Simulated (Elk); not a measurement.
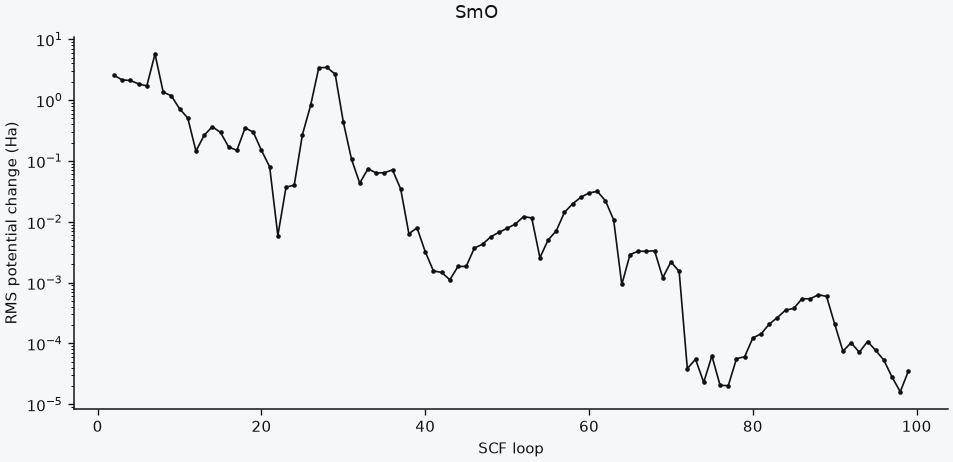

The plot shows the SCF loops of a calculation: RMS potential change. The target for the potential change is 10⁻⁶ Ha, and the program also tests an averaged energy change.

Program: Elk.

```
tasks
  0
  110
  115
  15

xctype
  20

rgkmax
  8.0

gmaxvr
  16.0

lmaxapw
  10

lmaxo
  7

lmaxi
  3

nrmtscf
  2.0

nempty
  10

epspot
  1e-06

epsengy
  1e-05

maxscl
  120

hmaxvr
  6.0

lradstp
  4

swidth
  0.002

reducebf
  0.5

spinpol
  .true.

cmagz
  .true.

tforce
  .true.

spinorb
  .true.

sppath
  './'

avec
  0.00000000000 4.69261137637 4.69261137637
  4.69261137637 0.00000000000 4.69261137637
  4.69261137637 4.69261137637 0.00000000000

atoms
  2
  'Sm.in'
  1
  0.000000000000 0.000000000000 0.000000000000   0.000 0.000 -0.500
  'O.in'
  1
  0.500000000000 0.500000000000 0.500000000000   0.000 0.000 0.000

ngridk
  10 10 10

dft+u
  1 1
  1 3 0.257245 0.022050
```

Command:
```bash
OMP_NUM_THREADS=1 elk
```

Question: Was self-consistency reached?

Answer: It was still iterating, at step 99, when the time limit ended it. The potential change comes down slowly and unevenly, and has reached only 4 × 10⁻⁵ when the run stops.

Cost: the Elk run behind this (2 atoms in its input) was stopped at its time limit after 19 min of wall time on one thread (processor not recorded).
